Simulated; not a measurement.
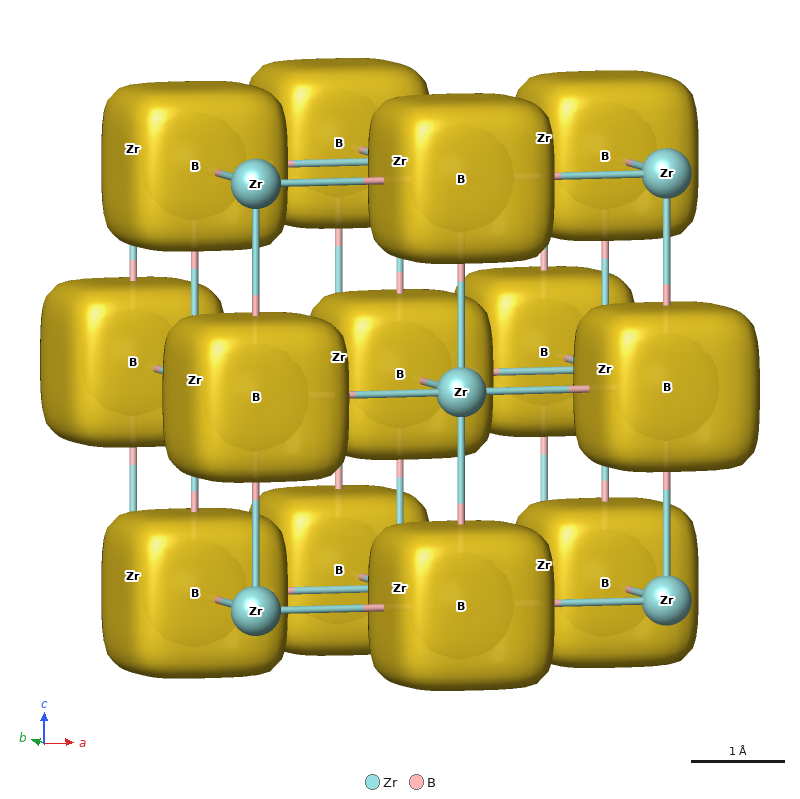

ZrB. Isosurface of the electron localisation function at 0.6 (yellow), seen at an oblique angle. Core shells and regions of very low density are left out. Sticks mark near contacts.

Space group Fm-3m; computed pressure about 34 GPa in this cell.

Theory: Kohn-Sham DFT of a periodic cell, PBE, built-in PAW.

In a PAW calculation such maps are meaningful between the atoms, not at the nuclei.

Where are the electrons localised?

Answer. The surface consists of four regions wrapped around B (the valence shell of each), counted in one cell of 8 atoms. Regions shared between cells count once. Along the contacts the grid gives the following. Zr–B (2.33 Å): the ELF peaks at about 0.70 in the valence shell of B, 0.7 Å from its nucleus, and drops to about 0.25 between the two atoms.

Time and hardware: the PBE single point behind this (2 atoms in its input) needed 0.63 s of wall time on 2 threads of Intel Xeon Platinum 8488C (Sapphire Rapids), with a peak memory of 0.36 GiB. The host was shared with other jobs. The program was a development build.
